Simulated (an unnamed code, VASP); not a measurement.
# BaS in two plane-wave programs

Wanted: the spread between two codes on one cell, functional and k mesh.

Program: the unnamed code. Level of theory: plane waves, with VASP 6.6.1 beside it; single point at PBE, single point at LDA and single point at PBE, spin-orbit coupling. Results are calculated unless marked as measured.

### Step 1. Set-up

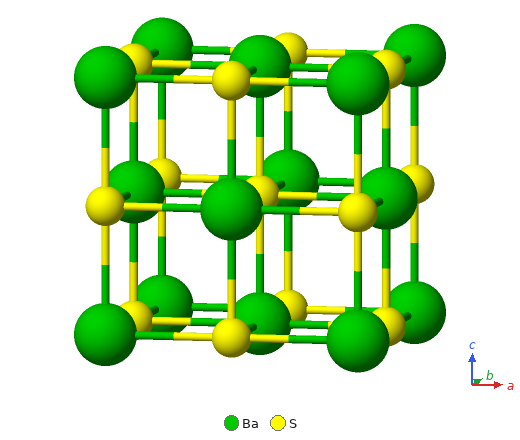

The cell as given, slightly off an axis (barium green, sulfur yellow). This picture shows the conventional cell, with its axes. Some periodic images of atoms are drawn too.

### Step 2. VASP: single point, PBE

With cell and atoms fixed, the geometry can't cause a difference; cores, projectors, grids and the points listed under the comparison can.

Lines of VASP's logs that name or quote its potential files are left out.

INCAR reads:

```
SYSTEM = BaS
PREC = Accurate
ENCUT = 400
EDIFF = 1E-07
NELM = 100
ISMEAR = 0
SIGMA = 0.05
LREAL = .FALSE.
ALGO = Normal
GGA = PE
NBANDS = 14
LORBIT = 11
LWAVE = .FALSE.
LCHARG = .FALSE.
KPAR = 4
```

POSCAR reads:

```
BaS
1.0
    0.0000000000      3.1937500000      3.1937500000
    3.1937500000      0.0000000000      3.1937500000
    3.1937500000      3.1937500000      0.0000000000
Ba S
1 1
Direct
    0.0000000000      0.0000000000      0.0000000000
    0.5000000000      0.5000000000      0.5000000000
```

KPOINTS reads:

```
Automatic mesh
0
Gamma
6 6 6
0 0 0
```

Potentials, in the order of the species: Ba_sv and S (PBE family, release 64).

Command:

```console
> mpirun -np 4 vasp_std
```

Numbers of over 12 decimals in the logs are rounded to 6 here.

The log of the run:

```text
[banner, memory and clock lines left out]
running    4 mpi-ranks, on    1 nodes
 distrk:  each k-point on    1 cores,    4 groups
 distr:  one band on    1 cores,    1 groups

 POSCAR found type information on POSCAR BaS
 POSCAR found :  2 types and       2 ions
 LDA part: xc-table for (Slater+PW92), standard interpolation
 POSCAR, INCAR and KPOINTS ok, starting setup
 FFT: planning ... GRIDC
 FFT: planning ... GRID_SOFT
 FFT: planning ... GRID
 WAVECAR not read
 entering main loop
       N       E                     dE             d eps       ncg     rms          rms(c)
DAV:   1     0.719183904679E+02    0.71918E+02   -0.59412E+03   448   0.807E+02
DAV:   2    -0.641931413337E+01   -0.78338E+02   -0.70906E+02   642   0.160E+02
DAV:   3    -0.105768576404E+02   -0.41575E+01   -0.41181E+01   582   0.389E+01
DAV:   4    -0.106635982589E+02   -0.86741E-01   -0.86722E-01   566   0.602E+00
DAV:   5    -0.106653334009E+02   -0.17351E-02   -0.17348E-02   588   0.714E-01    0.481E+00
DAV:   6    -0.101658729156E+02    0.49946E+00   -0.82752E-01   526   0.527E+00    0.332E+00
DAV:   7    -0.101689924694E+02   -0.31196E-02   -0.21716E-01   610   0.252E+00    0.213E+00
DAV:   8    -0.101816300455E+02   -0.12638E-01   -0.24047E-02   504   0.106E+00    0.226E-01
DAV:   9    -0.101827965556E+02   -0.11665E-02   -0.39924E-03   568   0.459E-01    0.155E-01
DAV:  10    -0.101836393751E+02   -0.84282E-03   -0.91829E-04   496   0.194E-01    0.446E-02
DAV:  11    -0.101837450354E+02   -0.10566E-03   -0.13441E-04   532   0.689E-02    0.174E-02
DAV:  12    -0.101837489853E+02   -0.39500E-05   -0.73002E-06   550   0.177E-02    0.561E-03
DAV:  13    -0.101837487439E+02    0.24141E-06   -0.81467E-07   532   0.545E-03    0.131E-03
DAV:  14    -0.101837487834E+02   -0.39438E-07   -0.50708E-08   370   0.169E-03
   1 F= -.10183749E+02 E0= -.10183749E+02  d E =-.793705E-12
```

Parts of OUTCAR (step 2):

```text
ion  position               nearest neighbor table
   1  0.000  0.000  0.000-   2 3.19   2 3.19   2 3.19   2 3.19   2 3.19   2 3.19
   2  0.500  0.500  0.500-   1 3.19   1 3.19   1 3.19   1 3.19   1 3.19   1 3.19

  LATTYP: Found a face centered cubic cell.
 ALAT       =     6.3875000000

 Subroutine GETGRP returns: Found 48 space group operations
 (whereof 48 operations were pure point group operations)

The static configuration has the point symmetry O_h .

 Found     16 irreducible k-points:

   k-points           NKPTS =     16   k-points in BZ     NKDIM =     16   number of bands    NBANDS=     14

   dimension x,y,z NGX =    30 NGY =   30 NGZ =   30
   dimension x,y,z NGXF=    60 NGYF=   60 NGZF=   60

   ENCUT  =  400.0 eV  29.40 Ry    5.42 a.u.   7.37  7.37  7.37*2*pi/ulx,y,z

   NELECT =      16.0000    total number of electrons

 k-points in reciprocal lattice and weights: Automatic mesh
   0.00000000  0.00000000  0.00000000       0.005
   0.16666667  0.00000000  0.00000000       0.037
   0.33333333  0.00000000  0.00000000       0.037
   0.50000000  0.00000000  0.00000000       0.019
   0.16666667  0.16666667  0.00000000       0.028
   0.33333333  0.16666667  0.00000000       0.111
   0.50000000  0.16666667  0.00000000       0.111
  -0.33333333  0.16666667  0.00000000       0.111
  -0.16666667  0.16666667  0.00000000       0.056
[...]
-0.33333333  0.33333333  0.16666667       0.111
  -0.33333333  0.50000000  0.16666667       0.056

 average (electrostatic) potential at core
       1 -36.7257       2 -87.6779

 E-fermi :   1.6780

 k-point     1 :       0.0000    0.0000    0.0000
  band No.  band energies     occupation
    ...
      4      -9.6751      2.00000
      5      -8.9068      2.00000
      6       1.4543      2.00000
      7       1.4543      2.00000
      8       1.4543      2.00000
      9       5.0518      0.00000
     10       5.3222      0.00000
     11       5.3222      0.00000
     12       5.3222      0.00000
     13       6.2489      0.00000
    ...

 k-point     2 :       0.1667    0.0000    0.0000
  band No.  band energies     occupation
    ...
      4      -9.6848      2.00000
      5      -8.4308      2.00000
      6       0.8025      2.00000
      7       1.1110      2.00000
      8       1.1110      2.00000
      9       5.3646      0.00000
     10       5.7308      0.00000
     11       5.7308      0.00000
     12       6.0260      0.00000
     13       7.0269      0.00000
    ...

 k-point     3 :       0.3333    0.0000    0.0000
  band No.  band energies     occupation
    ...
      4      -9.7039      2.00000
      5      -7.8808      2.00000
      6      -0.1121      2.00000
      7       0.5838      2.00000
      8       0.5838      2.00000
      9       5.9208      0.00000
     10       6.8174      0.00000
     11       6.8174      0.00000
     12       7.4794      0.00000
     13       8.7800      0.00000
    ...

  Total        0.5827515      0.5827515      0.5827515      0.0000000      0.0000000      0.0000000
  in kB       14.3304959     14.3304959     14.3304959      0.0000000      0.0000000      0.0000000
  external PRESSURE =      14.3304959 kB  Pullay stress =       0.0000000 kB

  energy-cutoff  :      400.00
  volume of cell :       65.15
      direct lattice vectors                 reciprocal lattice vectors
     0.000000000  3.193750000  3.193750000    -0.156555773  0.156555773  0.156555773
     3.193750000  0.000000000  3.193750000     0.156555773 -0.156555773  0.156555773
     3.193750000  3.193750000  0.000000000     0.156555773  0.156555773 -0.156555773

 POSITION                                       TOTAL-FORCE (eV/Angst)
 -----------------------------------------------------------------------------------
      0.00000      0.00000      0.00000        -0.000000      0.000000      0.000000
      3.19375      3.19375      3.19375         0.000000     -0.000000     -0.000000
 -----------------------------------------------------------------------------------
    total drift:                               -0.000000      0.000000      0.000000

  FREE ENERGIE OF THE ION-ELECTRON SYSTEM (eV)
  ---------------------------------------------------
  free  energy   TOTEN  =       -10.1837487834 eV

  energy  without entropy=      -10.1837487834  energy(sigma->0) =      -10.18374878

 total charge
# of ion       s       p       d       tot
------------------------------------------
    1        2.010   5.620   0.277   7.908
    2        1.321   2.429   0.000   3.750
--------------------------------------------------
tot          3.332   8.048   0.277  11.657

[... 3 further parts left out ...]
```

The run ends at a pressure of 1.43 GPa.

### Step 3. The unnamed code: single point, PBE

The unnamed code runs on its default PAW (the set named soft_2) files.

The same cell, functional, mesh and smearing now go to the unnamed code, which takes its cutoff from its data sets.

input.yaml reads:

```yaml
crystal:
  lattice:
    - [0.0, 3.19375, 3.19375]
    - [3.19375, 0.0, 3.19375]
    - [3.19375, 3.19375, 0.0]
  atoms:
    - { symbol: Ba, position: [0.0, 0.0, 0.0] }
    - { symbol: S, position: [0.5, 0.5, 0.5] }
hamiltonian:
  xc: pbe
  pseudopotentials: { kind: paw }
kpoints:
  mp_grid: { grid: [6, 6, 6] }
scf:
  occupations: { method: gaussian, width: 0.05 }
  n_extra_bands: 4
output:
  forces: true
  stress: true
  eigenvalues: true
```

Command:

```console
> dft run input.yaml --threads 2 --pin off --max-ram 4608MiB --backend cpu --events-out ev --progress --plain --runs-dir out
```

The log of the run:

```text
scf.n_extra_bands = 4 over 8 filled bands (N_el = 16.0): the run solves 12 bands
Engine: dft, aarch64-unknown-linux-gnu
Pseudopotentials: kind: paw
Pseudopotential: Ba, paw, valence charge 10, recommended cutoff 420 eV (normal), Ba.paw
Pseudopotential: S, paw, valence charge 6, recommended cutoff 420 eV (normal), S.paw
Functional definition: PBE
  parameter kappa = 0.804
  parameter beta = 0.066725
  exchange = pbe_x(kappa = kappa, mu = beta*pi^2/3)
  correlation = pbe_c(beta = beta)
Crystal: 2 atoms, lattice volume = 65.153 Å³
Basis set: ecut = 420 eV, 1243 PW (Γ), exchange–correlation on 64×64×64 points (8 copies of the dense FFT grid, shifted against one another)
Bands: 12, of which v1, the nominal top of the filled ones, is band 8 counted from 1 (7 counted from 0)
Symmetry: 48 space group operations
Space group: Fm-3m (ITA 225), of the structure as read, at distance tolerance 4.0e-5 Å
k-points: 16 of 216
Non-local potential: Ba, projectors of the file, l = 0: 3, l = 1: 2, l = 2: 2, l = 3: 2
Non-local potential: S, projectors of the file, l = 0: 2, l = 1: 2, l = 2: 2
PAW form: soft (Blöchl's): semilocal exchange-correlation on the pseudo side does not see the compensation charge
PAW one-centre angular grid: Ba, 194 points (default); XC on 64 Gauss nodes
PAW one-centre angular grid: S, 110 points (default); XC on 64 Gauss nodes
Initial density: superposition of atomic densities (neutral atoms: chi_scale 0, normalization atom), corrected by the library's trained network
Initial wavefunctions: pseudopotential atomic-orbital guess
Functional: x = pbe(κ = 0.804, μ = 0.219515), c = pbe(β = 0.066725)
SCF iter   1: F=—  HF=-6855.861129 eV  |F-HF|=—  |Δ(HF+E_count)|=         —  Δρ=6.79e-4  dr2=7.15e-4  ethr=1.77e-3  ⟨swp⟩=9.1  Hψ=1560  notcnv=0
preconditioner: auto → none  [insulator: Δε(μ)=2.178 eV  Ē_g=11.940 eV  σ=0.050 eV  W_gap=1.00  n_scr=14 (ndim 8)  ℏωp=17.2 eV  f_vac=0.000  D(μ)=0.00/eV (n_scr^D=0)  ε∞_Penn≈3.1]
SCF iter   2: F=—  HF=-6855.860773 eV  |F-HF|=—  |Δ(HF+E_count)|=   3.56e-4  Δρ=2.09e-4  dr2=2.07e-5  ethr=4.47e-6  ⟨swp⟩=2.3  Hψ=435  notcnv=0
SCF iter   3: F=—  HF=-6855.860783 eV  |F-HF|=—  |Δ(HF+E_count)|=   1.05e-5  Δρ=9.38e-5  dr2=3.93e-6  ethr=1.30e-7  ⟨swp⟩=2.3  Hψ=284  notcnv=0
iter 4 did not close the SCF: its close was put off for the readings that it lacked (scf_convergence_deferred on its scf_iter line)
SCF iter   4: F=-6855.860788 eV  HF=-6855.860788 eV  |F-HF|=4.40e-8  |Δ(HF+E_count)|=   5.12e-6  Δρ=7.11e-6  dr2=2.06e-8  ethr=2.46e-8  ⟨swp⟩=2.9  Hψ=322  notcnv=0
iter 5 did not close the SCF: its close was put off for the readings that it lacked (scf_convergence_deferred on its scf_iter line)
SCF iter   5: F=-6855.860788 eV  HF=-6855.860788 eV  |F-HF|=2.17e-9  |Δ(HF+E_count)|=   4.76e-8  Δρ=1.73e-6  dr2=8.44e-10  ethr=1.29e-10  ⟨swp⟩=2.0  Hψ=312  notcnv=0
SCF iter   6: F=-6855.860788 eV  HF=-6855.860788 eV  |F-HF|=9.09e-13  |Δ(HF+E_count)|=   2.44e-9  Δρ=1.23e-7  dr2=1.23e-11  ethr=5.28e-12  ⟨swp⟩=2.5  Hψ=707  notcnv=0
SCF 1 converged in 6 iterations: F = -6855.860788 eV  dr2 = 1.23e-11
  greatest PAW one-centre occupation: 0.955 electrons in one spin orbital (limit 2), on the Ba atom at site 0 (counted from 0), in its partial waves of l = 0
SCF converged after 6 iterations
Free energy (F): -6855.860788 eV
Harris-Foulkes:  -6855.860788 eV  (|F-HF|=9.09e-13)
Internal energy: -6855.860788 eV  (E = F + TS)
E sigma→0 (E₀):  -6855.860788 eV
Fermi energy:    6.893492 eV
--- Per-component energies (eV) ---
  E_band       = -50.914223
  E_kinetic    = 276.533730
  E_local      = -402.117631  (includes V_loc(G=0)·N_el)
  E_nonlocal   = 85.192253
  E_hartree    = 127.587387
  E_xc         = -266.704281
  E_vxc        = -224.986738  (∫ρ·V_xc dr)
  E_paw        = -5826.114680  (= ΣΔE_a)
  E_vpaw       = -40.710564  (= ΣTr[D̂ρ^β])
  E_aug_tail   = -0.000000  (compensation charges beyond the density's cutoff)
  E_ewald      = -850.237565
  E_smearing   = -0.000000  (= −TS)
  E_closure    = 0.000000  (closes the sum)
  Σ components = -6855.860788   (vs F -6855.860788, Δ=0.00e0)
--- Forces (eV/Å), atoms counted from 1 ---
  atom   1  Ba    -0.00000000     0.00000000     0.00000000
  atom   2  S      0.00000000    -0.00000000     0.00000000
  max |Σ_I F_I| component: 6.41e-30 eV/Å
--- Stress (GPa, compression-positive) ---
        0.835940       0.000000      -0.000000
        0.000000       0.835940      -0.000000
        0.000000       0.000000       0.835940
  P = ⅓ Tr σ = 0.8359 GPa (8.359 kbar)
--- Band table (eV; the first three rows and the last of 16) ---
  k-point 0: bands = [... 4 lower, -4.4988, 5.7906, 5.7906, 5.7906, 9.4800, 9.7567, 9.7567, 9.7567]
  k-point 1: bands = [... 4 lower, -4.0098, 5.1717, 5.4756, 5.4756, 9.7561, 10.1428, 10.1428, 10.4390]
  k-point 2: bands = [... 4 lower, -3.4600, 4.2929, 4.9826, 4.9826, 10.2544, 11.1866, 11.1866, 11.8978]
  k-point 15: bands = [... 4 lower, -3.9748, 4.9472, 5.3350, 5.4636, 9.0414, 11.2951, 12.0527, 12.8147]
```

It took 0.82 s on 2 threads of Arm Neoverse V1, shared host; peak memory 0.3 GiB; 1.5 s of CPU time.

In the SCF lines HF is the Harris–Foulkes energy and dr2 the Hartree energy of the density residual, in eV; the loop may stop once dr2 is under the threshold and the program's other checks hold. Hψ counts applications of the Hamiltonian.

The run ends at a pressure of 0.84 GPa.

### Step 4. Differences

Known differences besides the PAW data sets themselves: the cutoff is 420 eV in the unnamed code and 400 eV in VASP; VASP leaves aspherical gradient terms in its spheres out (LASPH is not set), the unnamed code keeps them. Total energies have different zeros and are not compared.

Compared:

```tsv
quantity	unnamed code	VASP	difference
pressure (GPa)	0.84	1.43	-0.60
gap on the k mesh (eV)	2.206	2.107	+0.099
```

### Step 5. Further runs

The difference is large enough to ask for its cause, so further runs change the set-up of one program at a time, as the table lists.

```tsv
run	difference in gap on the k mesh (eV)
as above	0.099
The unnamed code's larger PAW set (cutoff 580 eV)	0.10
norm-conserving potentials (cutoff 770 eV)	0.10
```

Wall times of the further runs, in the table's order: the unnamed code 1.2 s and the unnamed code 1.3 s, on 2 threads of Arm Neoverse V1, shared host.

### Step 6. VASP: single point, LDA

A single point gives forces, pressure and levels at one fixed geometry, so differences don't come from the geometry; what else differs is listed under the comparison.

Changes to INCAR since step 2:

```diff
@@ -9,5 +9,4 @@
 ALGO = Normal
-GGA = PE
-NBANDS = 14
-LORBIT = 11
+GGA = CA
+NBANDS = 40
 LWAVE = .FALSE.
@@ -15 +14,4 @@
 KPAR = 4
+LOPTICS = .TRUE.
+NEDOS = 2000
+CSHIFT = 0.15
```

POSCAR is that of step 2.

KPOINTS reads:

```
Automatic mesh
0
Gamma
9 9 9
0 0 0
```

Command:

```console
> mpirun -np 4 vasp_std
```

The log of the run:

```text
[banner, memory and clock lines left out]
running    4 mpi-ranks, on    1 nodes
[...]
|                                                                             |
|               ----> ADVICE to this user running VASP <----                  |
|                                                                             |
|     You enforced a specific xc type in the INCAR file but a different       |
|     [... a line on the potential file left out ...]
|     I HOPE YOU KNOW WHAT YOU ARE DOING!                                     |
|                                                                             |

 LDA part: xc-table for (Slater(with rela. corr.)+CA(PZ))
 , standard interpolation
 POSCAR, INCAR and KPOINTS ok, starting setup
[...]
entering main loop
       N       E                     dE             d eps       ncg     rms          rms(c)
DAV:   1     0.620167898322E+02    0.62017E+02   -0.47915E+03  2800   0.284E+02
DAV:   2    -0.935327476583E+01   -0.71370E+02   -0.66965E+02  3568   0.875E+01
DAV:   3    -0.117029610523E+02   -0.23497E+01   -0.23216E+01  3536   0.135E+01
DAV:   4    -0.117229512025E+02   -0.19990E-01   -0.19985E-01  3376   0.128E+00
[...]
DAV:  11    -0.112324116896E+02   -0.18647E-05   -0.84392E-06  3592   0.793E-03    0.458E-03
DAV:  12    -0.112324119361E+02   -0.24649E-06   -0.17861E-07  3336   0.183E-03    0.158E-03
DAV:  13    -0.112324119080E+02    0.28053E-07   -0.81121E-08  3360   0.873E-04
   1 F= -.11232412E+02 E0= -.11232412E+02  d E =-.114032E-11
 optical routines
 imaginary and real dielectric function
 recalculating local potential from charge density
 direction            1
 direction            2
 direction            3
```

From OUTCAR (step 6):

```text
  Total       -0.7144499     -0.7144499     -0.7144499      0.0000000      0.0000000     -0.0000000
  in kB      -17.5691051    -17.5691051    -17.5691051      0.0000000      0.0000000     -0.0000000
  external PRESSURE =     -17.5691051 kB  Pullay stress =       0.0000000 kB

 POSITION                                       TOTAL-FORCE (eV/Angst)
 -----------------------------------------------------------------------------------
      0.00000      0.00000      0.00000        -0.000000     -0.000000      0.000000
      3.19375      3.19375      3.19375         0.000000      0.000000     -0.000000
 -----------------------------------------------------------------------------------
    total drift:                               -0.000000      0.000000      0.000000

  FREE ENERGIE OF THE ION-ELECTRON SYSTEM (eV)
  ---------------------------------------------------
  free  energy   TOTEN  =       -11.2324119080 eV

  energy  without entropy=      -11.2324119080  energy(sigma->0) =      -11.23241191

[... 1 part as in an earlier step ...]

[... 2 further parts left out ...]
[key lines of the parts left out:]
E-fermi :   1.4282
```

### Step 7. The unnamed code: single point, LDA

The same cell, functional (in two slightly different forms), mesh and smearing now go to the unnamed code, which takes its cutoff from its data sets.

Changes to input.yaml since step 3:

```diff
@@ -9,6 +9,6 @@
 hamiltonian:
-  xc: pbe
+  xc: lda
   pseudopotentials: { kind: paw }
 kpoints:
-  mp_grid: { grid: [6, 6, 6] }
+  mp_grid: { grid: [9, 9, 9] }
 scf:
```

Command:

```console
> dft run input.yaml --threads 2 --pin off --max-ram 4608MiB --backend cpu --events-out ev --progress --plain --runs-dir out
```

The log of the run:

```text
[...]
Crystal: 2 atoms, lattice volume = 65.153 Å³
Basis set: ecut = 420 eV, 1243 PW (Γ)
Bands: 12, of which v1, the nominal top of the filled ones, is band 8 counted from 1 (7 counted from 0)
Symmetry: 48 space group operations
[...]
k-points: 35 of 729
[...]
P = ⅓ Tr σ = -2.4729 GPa (-24.729 kbar)
--- Band table (eV; the first three rows and the last of 35) ---
  k-point 0: bands = [... 4 lower, -4.7302, 5.5341, 5.5341, 5.5341, 8.9170, 9.3417, 9.3417, 9.3417]
  k-point 1: bands = [... 4 lower, -4.4479, 5.1932, 5.3735, 5.3735, 9.2611, 9.4647, 9.5189, 9.5189]
  k-point 2: bands = [... 4 lower, -4.0195, 4.5370, 5.0282, 5.0282, 9.4028, 10.0224, 10.0224, 10.4818]
  k-point 34: bands = [... 4 lower, -4.0459, 4.4296, 4.9893, 5.1088, 9.3171, 10.1264, 11.7705, 12.5008]
[key lines of the parts left out:]
SCF converged after 6 iterations
Free energy (F): -6653.430595 eV
Fermi energy:    6.554932 eV
```

The job ended after 1.3 s (2 threads; peak memory 0.32 GiB; 2.4 s of CPU time).

The run ends at a pressure of -2.47 GPa.

### Step 8. Differences

What differs besides the data sets and the points named for the pairs above, as far as they apply: the two LDA forms differ slightly; the unnamed code makes its cores anew for this functional, VASP keeps those of its PBE data sets. Total energies have different zeros and are not compared.

Both answers:

```tsv
quantity	unnamed code	VASP	difference
pressure (GPa)	-2.47	-1.76	-0.72
gap on the k mesh (eV)	2.043	1.936	+0.107
```

### Step 9. What moves the difference

The difference is large enough to ask for its cause, so further runs change the set-up of one program at a time, as the table lists.

```tsv
run	difference in gap on the k mesh (eV)
as above	0.11
cores kept as stored, as VASP does, whose cores stay as stored	0.10
The unnamed code's larger PAW set (cutoff 580 eV)	0.11
norm-conserving potentials (cutoff 770 eV)	0.11
```

Wall times of the further runs, in the table's order: the unnamed code 1.1 s, the unnamed code 2.6 s and the unnamed code 2.6 s, on 2 threads of Arm Neoverse V1, shared host.

(Part 1 of 2 ends here.)

[Lines on the potential files, build, host, timing and source positions are cut from VASP's logs without a mark.]

[Logs are printed without paths, hosts, clocks, repeated set-up lines and the standing remarks that a program may print on its own settings, such as how far it seeks lower states.]

[Hosts, paths, dates, database ids (printed as entryN), source tags and the programs' standing remarks are cut or masked in the printed files.]
